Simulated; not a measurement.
# V_N (site 1) (0) in a 126-atom cell of Si3N4 (P6_3/m), part 2 of 2

Aim: the structure, spin and electronic states of V_N (site 1) in Si3N4 (P6_3/m) with charge 0. The model is a cell of 126 host atoms with 1 N taken out.

Plane-wave PAW DFT, PBEsol; relaxation and single points of a defect supercell.

So far: Set-up; Relaxation, PBEsol.

**2. Relaxation, PBEsol (continued)**

Level of this step: plane-wave PAW DFT, PBEsol; relaxation of all atoms of a defect supercell; PAW set soft_1.

Relaxation path:

```tsv
step	energy less that of the first step (eV)	largest force component (eV/Å)
1	0.0000	2.7864
2	-3.2677	1.6823
3	-4.9524	0.5263
4	-4.7341	1.4170
5	-5.0601	0.1526
6	-5.0680	0.1139
7	-5.0711	0.0486
8	-5.0664	0.2138
9	-5.0721	0.0178
```

Relaxation steps 4, 8 were tried and not accepted.

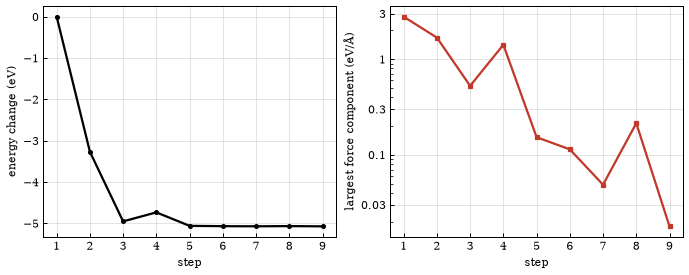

Energy and largest force along the relaxation.

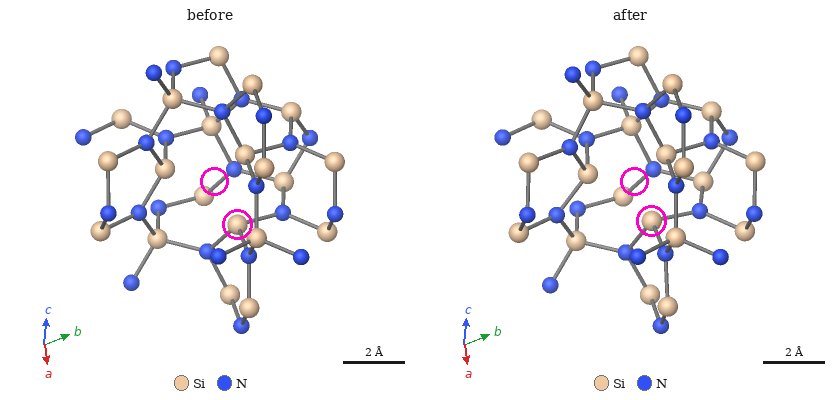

Before and after: the atoms that start within 5 Å of the centre. Si59, which moves most, is ringed if it is among them. A ring with no atom in it marks the empty centre.

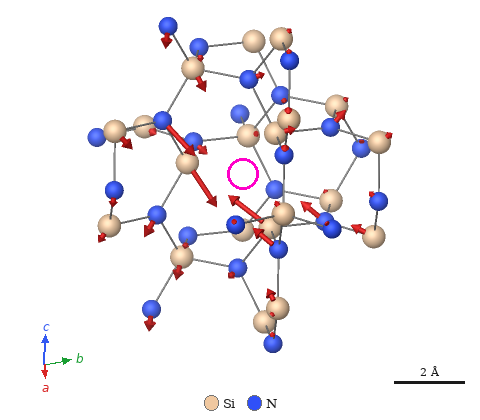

Displacements in the relaxation from the typed sites near the centre, exaggerated, the mean shift taken out; the longest in the cell stands for 0.22 Å. A ring marks the centre wherever it is empty.

The atoms that moved most (Å, from the sites as typed, ahead of the random displacement, the mean shift of all atoms taken out):

```tsv
atom	dx	dy	dz	length
Si59	0.001	-0.198	0.094	0.219
Si56	-0.013	0.138	-0.164	0.215
N115	0.001	0.162	-0.119	0.201
N81	-0.003	-0.117	0.060	0.132
N66	0.031	-0.092	0.070	0.120
N74	0.020	-0.034	-0.084	0.093
Si97	-0.003	0.050	-0.070	0.086
Si91	-0.029	0.051	-0.057	0.082
```

The largest force component ends at 0.0178 eV/Å, within the tolerance of 0.02 eV/Å. The energy fell by 5.07 eV, counted from the randomly displaced start.

The atoms nearest to the centre after the run:

```tsv
atom	distance (Å)
Si59	1.556
Si56	1.608
Si100	1.786
N115	2.630
N81	2.702
N62	2.723
N66	2.735
N122	2.849
N74	2.892
```

**3. Single point**

Defect states can disperse in a cell of this size, so the energy is taken again at a 2×2×2 shifted mesh, on the relaxed structure. This run also reports how far each state near the gap is spread, and the spin density at the nuclei.

The sampling is now a 2×2×2 shifted mesh.

Contents of q0_M1.point/input.yaml:

```yaml
crystal:
  checkpoint: "../q0_M1.relax.run"
  host: checkpoint
basis:
  ecutwfc: 420
  xc_grid: 2
hamiltonian:
  xc: pbesol
  pseudopotentials: { kind: paw, paw: { folder: soft_1 }, xc_functional: pbe }
kpoints:
  mp_grid: { grid: [2, 2, 2], shift: [0.5, 0.5, 0.5] }
magnetization:
  spin_polarized: true
  initial_magnetization: 1
  spin_locking: { lock_magnetization: hard }
scf:
  occupations: { method: fermi_dirac, width: 0.01 }
  max_iter: 80
output:
  forces: true
  eigenvalues: true
  charged_corrections:
    epsilon: [4.29, 4.29, 4.37]
    static_epsilon: [8.29, 8.29, 8.25]
    defect_position: [0.576408, 0.453208, 0.583333]
  eigenstates: { localisation: true }
  populations: true
  efg: {}
  band_densities: [{ bands: [v1, v1] }, { bands: [c1, c1] }]
  write_density: true
  write_potential: true
  volumetric_format: npy
checkpoint:
  read: "../q0_M1.relax.run"
  write: "../q0_M1.point.run"
  compress: false
  write_wavefunctions: false
  write_every: 100000
```

Run with:

```console
> dft run input.yaml --threads 8 --pin off --max-ram 22609MiB --backend cpu --events-out ev --progress --plain --runs-dir out
```

Numbers of over 12 decimals in the logs are rounded to 6 here.

Output:

```text
[...]
crystal.checkpoint: the structure is that of <dir>, a `relax` run, at its step 9: its result, under pbesol at a charge of 0 e; 125 atoms read, 0 with a starting moment; crystal.structure_sha256 for this input is
[...]
Crystal: 125 atoms, lattice volume = 1318.628 Å³
Basis set: ecut = 420 eV, 25805 PW (Γ), exchange–correlation on 180×180×120 points (8 copies of the dense FFT grid, shifted against one another)
Bands: 411, of which v1, the nominal top of the filled ones, is band 286 counted from 1 (285 counted from 0)
Symmetry: 1 space group operations
[...]
k-points: 4 of 8 (time reversal used)
[...]
Stability of the state it starts from, as read at its close in the collinear treatment: not read negative (Ritz values of 1 − χ₀K, real part plus size of imaginary part, from 1.0 to 1.3, by its mixing steps under no symmetry); [...]
Starting moments: Σ|m| = 1 μB on 125 of 125 sites; this step starts from the density that it was given
[...]
iter 1 solved again at ethr=1.44e-7 eV; its pass at ethr=3.10e-3 eV (dr2=8.22e-4 eV) is discarded
[...]
SCF iter   5: F=-60580.456607 eV  HF=-60580.456607 eV  |F-HF|=3.49e-9  |Δ(HF+E_count)|=   2.54e-8  Δρ=2.33e-7 (↑2.27e-7 ↓2.33e-7)  dr2=4.01e-9  dr2_m=2.24e-11  M=1.000 μB ∫|m|=1.069 μB  ethr=5.83e-12  ⟨swp⟩=7.5  Hψ=16277  notcnv=0
SCF 1 converged in 5 iterations: F = -60580.456607 eV  dr2 = 4.01e-9
[...]
SCF converged after 5 iterations
Magnetization: 1.0000 μB (286.0000 up, 285.0000 down)
Absolute magnetization: 1.0713 μB (∫|ρ↑−ρ↓|, with the PAW one-centre terms)
[...]
Per-site moments (μB) at R_I (Å): [(-3.976942004025567e-6, 0.716467), (3.698661462208831e-5, 0.714253), (8.76727284044603e-5, 0.715030), [... 122 left out ...]
Free energy (F): -60580.456607 eV
[...]
Internal energy: -60580.456607 eV  (E = F + TS)
E sigma→0 (E₀):  -60580.456607 eV
Fermi energy:    9.944131 (↑ 10.380819, ↓ 9.126979) eV
[...]
--- Forces (eV/Å), atoms counted from 1 ---
  atom   1  Si     0.00102853    -0.00029237     0.00135624
  atom   2  Si     0.00131399    -0.00381112     0.00172453
  [... 53 atoms left out ...]
  atom  56  Si     0.00410453    -0.00880371     0.00600249
  [... 2 atoms left out ...]
  atom  59  Si     0.00040814     0.01900881    -0.01269482
  [... 2 atoms left out ...]
  atom  62  N     -0.00665813     0.00179457    -0.00091553
  [... 3 atoms left out ...]
  atom  66  N      0.00317800    -0.00995978     0.00523852
  [... 7 atoms left out ...]
  atom  74  N     -0.00315445     0.00016356    -0.00650456
  [... 6 atoms left out ...]
  atom  81  N     -0.00803745    -0.00048643     0.00400274
  [... 18 atoms left out ...]
  atom 100  Si    -0.00347139     0.00655942     0.00407011
  [... 6 atoms left out ...]
  atom 107  N      0.00191464     0.00137607    -0.00435361
  [... 7 atoms left out ...]
  atom 115  N     -0.00800102    -0.00196241     0.00235238
  [... 6 atoms left out ...]
  atom 122  N     -0.00203943     0.00016401    -0.00339907
  [... 3 atoms left out ...]
  max |Σ_I F_I| component: 4.91e-6 eV/Å
--- PAW observables at the nuclei: V_zz in 10²¹ V/m², potentials from the cell's mean, atoms counted from 1 ---
  [... 110 lines on atoms farther from the defect left out ...]
  atom  56  Si V_zz =    -2.033693   η = 0.9501   by run symmetry: allowed
            electrostatic potential = -1359.331234 V   contact ρ = 12822.841021 e/Å³   contact ρ_s (e/Å³): all electrons +1.278168, valence +1.304641
  [... 4 lines on atoms farther from the defect left out ...]
  atom  59  Si V_zz =    -1.832833   η = 0.6549   by run symmetry: allowed
[...]
atom  62  N  V_zz =    -5.321749   η = 0.3423   by run symmetry: allowed
[...]
atom  66  N  V_zz =    -4.876758   η = 0.3774   by run symmetry: allowed
[...]
atom  74  N  V_zz =    -4.362472   η = 0.0501   by run symmetry: allowed
[...]
atom  81  N  V_zz =    -5.159468   η = 0.3241   by run symmetry: allowed
[...]
atom 100  Si V_zz =    +1.344970   η = 0.6368   by run symmetry: allowed
[...]
atom 107  N  V_zz =    -4.441822   η = 0.0298   by run symmetry: allowed
[...]
atom 115  N  V_zz =    -5.011152   η = 0.3354   by run symmetry: allowed
[...]
atom 122  N  V_zz =    -4.605891   η = 0.1056   by run symmetry: allowed
[...]
--- Band table (eV; the first three rows and the last of 8) ---
[...]
[... further k-points left out ...]
--- Löwdin populations: 125 sites ---
  site symbol       q [e]    m [muB]
     0     Si      2.6483     0.0000
     1     Si      2.6419     0.0002
  [... 53 atoms left out ...]
    55     Si      2.9574     0.1142
  [... 2 atoms left out ...]
    58     Si      3.0202     0.1024
  [... 2 atoms left out ...]
    61      N      5.8919     0.0120
  [... 3 atoms left out ...]
    65      N      5.8802    -0.0029
  [... 7 atoms left out ...]
    73      N      5.8887     0.0484
  [... 6 atoms left out ...]
    80      N      5.8757     0.0022
  [... 18 atoms left out ...]
    99     Si      3.0378     0.4405
  [... 6 atoms left out ...]
   106      N      5.8920     0.0588
  [... 7 atoms left out ...]
   114      N      5.8718    -0.0020
  [... 6 atoms left out ...]
   121      N      5.8818     0.0327
  [... 3 atoms left out ...]
  spilling = 0.014146 (of n_electrons = 571.000000)
--- Band densities, each state counted as filled ---
  window                                       electrons  max residual (eV)  cut levels
  bands: [v1, v1]                    1.000000 + 1.000000             2.9e-4           0
  bands: [c1, c1]                    1.000000 + 1.000000             3.1e-4           0
```

Wall time 4.9 min (8 threads of Arm Neoverse V2, shared host); peak memory 16 GiB; 34 min of CPU time.

In the SCF lines HF is the Harris–Foulkes energy and dr2 the Hartree energy of the density residual, in eV; the loop may stop once dr2 is under the threshold and the program's other checks hold. Hψ counts applications of the Hamiltonian.

Under PBEsol at a 2×2×2 shifted mesh the largest force component on this structure is 0.02 eV/Å.

States next to the filling edge at the first k-point, on the run's own zero (eigenstates.tsv). The participation number counts the atoms that a state is spread over, of 125; bands count from 0.

```tsv
spin	band	energy (eV)	occupation	participation	largest share on	share
down	279	7.540	1.00	44.4	N24	0.09
down	280	7.560	1.00	64.1	N22	0.04
down	281	7.689	1.00	28.7	N103	0.08
down	282	7.711	1.00	27.5	N19	0.07
down	283	7.767	1.00	74.5	N104	0.02
down	284	7.830	1.00	57.1	N65	0.04
down	285	10.331	0.00	6.9	Si100	0.31
down	286	11.400	0.00	8.9	Si59	0.21
down	287	12.076	0.00	15.4	Si56	0.17
down	288	12.609	0.00	97.4	Si15	0.02
down	289	12.644	0.00	105.1	Si55	0.02
up	280	7.554	1.00	61.0	N22	0.03
up	281	7.673	1.00	28.1	N103	0.08
up	282	7.709	1.00	27.6	N19	0.07
up	283	7.761	1.00	75.3	N104	0.02
up	284	7.823	1.00	55.4	N65	0.04
up	285	9.559	1.00	7.1	Si100	0.30
up	286	11.206	0.00	9.0	Si59	0.21
up	287	11.924	0.00	13.7	Si56	0.18
up	288	12.600	0.00	105.6	Si87	0.02
up	289	12.620	0.00	102.7	Si55	0.02
up	290	12.689	0.00	107.3	Si3	0.02
```

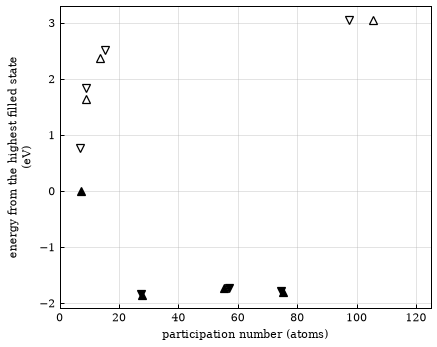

States next to the filling edge at the first k-point: energy against spread. Filled marks are occupied, open marks empty; triangles up and down are the spins.

Under PBEsol at the first k-point of a 2×2×2 shifted mesh, the highest filled state is spin up, spread over 7 of 125 atoms, and the lowest empty one, 0.77 eV above it, is spin down, spread over 7 of 125 atoms.

Valence electrons by atom (Löwdin), nearest atoms first, with the excess over far atoms of the same element, which can also hold differences between inequivalent host sites (the log counts sites from 0):

```tsv
atom	distance from the centre (Å)	electrons	excess
Si59	1.56	3.020	0.375
Si56	1.61	2.957	0.312
Si100	1.79	3.038	0.392
N115	2.63	5.872	-0.032
N81	2.70	5.876	-0.028
N62	2.72	5.892	-0.011
N66	2.74	5.880	-0.023
N122	2.85	5.882	-0.022
```

The largest moments in the atoms' spheres: Si100 0.08, N107 0.05, N74 0.03, N122 0.03, N41 0.03, N124 0.02 μB.

Isotropic hyperfine couplings from the contact spin densities (Fermi contact term with core polarisation, no dipolar part), the largest:

```tsv
atom	isotope	distance from the centre (Å)	contact spin density (e/Å³)	A (MHz)
Si100	29Si	1.79	5.01	-659.3
Si56	29Si	1.61	1.28	-168.3
Si59	29Si	1.56	0.667	-87.8
Si17	29Si	4.45	0.338	-44.5
Si95	29Si	4.44	0.180	-23.7
N41	14N	2.94	0.412	19.7
N122	14N	2.85	0.340	16.3
N74	14N	2.89	0.311	14.9
N124	14N	2.93	0.305	14.6
N107	14N	2.93	0.254	12.2
```

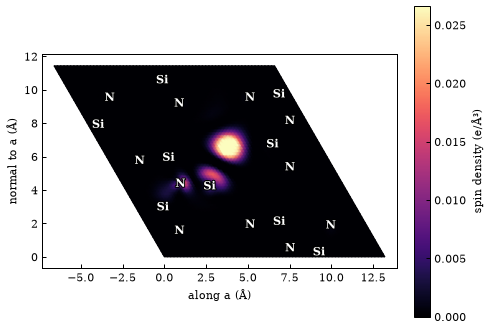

Spin density in the ab plane at fractional z = 0.583, through the centre, with atoms of Si and N within 0.45 Å of it.

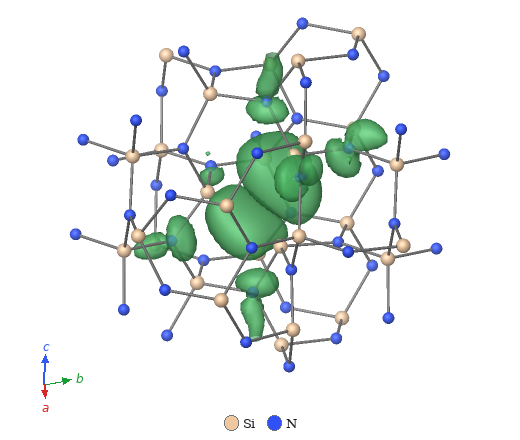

Surface of spin density = 0.013 e/Å³, which holds about 70 % of the integral of its size. Atoms within 5.5 Å of the centre are drawn.

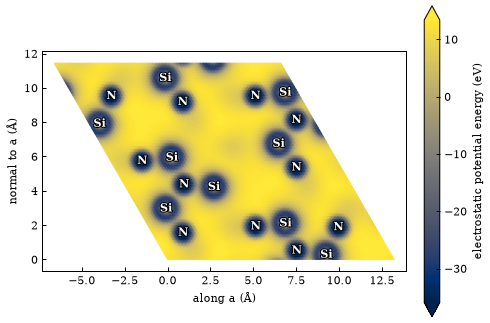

Electrostatic potential energy in the ab plane at fractional z = 0.583, through the centre, with atoms of Si and N within 0.45 Å of it. With pseudopotentials it is smooth inside the atoms' cores, unlike the true potential.

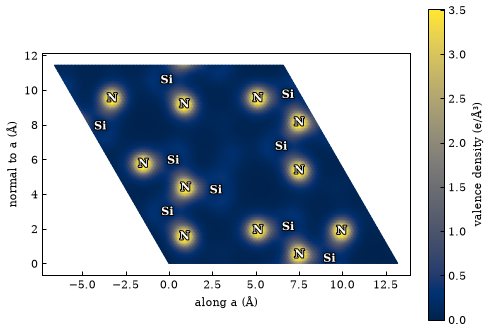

Valence density in the ab plane at fractional z = 0.583, through the centre, with atoms of Si and N within 0.45 Å of it. It is the smooth field of the valence electrons, not physical close to the nuclei.

From the caveats of place-levels on the PBEsol run of this state at a 2×2×2 shifted mesh, each cut to its opening words:

- charge 0 (1 μB): flagged: stability check not made

**4. Results**

```
charge                                                                 : 0
total moment                                                           : 1.00 μB, locked in the input
energy gained in the first finished relaxation of this state as set up : 5.07 eV, from the randomly displaced start
largest displacement from the ideal sites                              : 0.22 Å
atoms nearest to the centre                                            : Si 1.56, Si 1.61, Si 1.79, N 2.63, N 2.70, N 2.72, N 2.74 Å
highest filled state at the first k-point                              : spin up, spread over 7 of 125 atoms
lowest empty state at the first k-point                                : 0.77 eV above it, spin down, spread over 7 of 125 atoms
largest contact hyperfine coupling                                     : -659 MHz (29Si, Si100)
```

At charge 0 the cell relaxes by 5.07 eV from its start (a figure that depends in part on that start) in its first finished relaxation; after the last one (PBEsol) atoms stand up to 0.22 Å from the ideal sites; at the first k-point the highest filled state is spread over 7 of 125 atoms and the lowest empty one lies 0.77 eV above it. place-levels (PBEsol) holds charge 0 at 1 μB, and puts (+1/0) at 1.64 eV above the valence top, with a gap of 4.19 eV. The energy fell by 5.072 eV from the randomly displaced start; against the sites as typed, Si59 ends farthest off, by 0.22 Å, once the mean shift is taken out. Limits: the images are only 8.7 Å apart; PBEsol makes the gap too small and tends to spread out bound carriers.

[Logs are printed without paths, hosts, clocks, repeated set-up lines and the standing remarks that a program may print on its own settings, such as how far it seeks lower states.]

[Hosts, paths, dates, database ids (printed as entryN), source tags and the programs' standing remarks are cut or masked in the printed files.]

[A defect's name tells the site on which it was built; relaxed atoms can leave that site.]

[For some hosts the program warned that the k-mesh of the response run may be too coarse for force constants and the static dielectric constant; such warnings are not shown here.]
